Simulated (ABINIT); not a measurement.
# Bands of CsPbCl₃ along high-symmetry lines

CsPbCl₃, cubic, space group Pm3̄m (No. 221), with a = 5.605 Å. The bands below were computed with PBEsol in ABINIT (a plane-wave cutoff of 871 eV). Dots are the computed points. Zero is the top of the valence band.

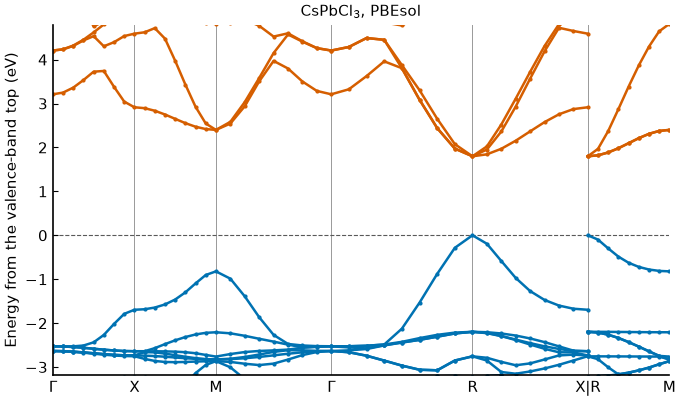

Both band edges lie at R on this path. The smallest gap on the path, 1.80 eV, is a vertical one to within 0.01 eV. PBEsol as a rule gives too small a gap, so the measured one is probably larger. The run leaves out spin–orbit coupling, which for Pb splits and shifts bands noticeably.

Measured cost of this study's runs, whether or not they are used above (ABINIT, PBEsol, CsPbCl3, 5 atoms, cutoff 32 Ha), all on 4 MPI ranks of Arm Neoverse V2, shared host:

| run | k-mesh | wall time |
| --- | --- | --- |
| SCF | 4×4×4 | 51 s |
| bands | – | 99 s |

Each time is that of one step. Some steps read the files of earlier runs, which need not all be listed here.
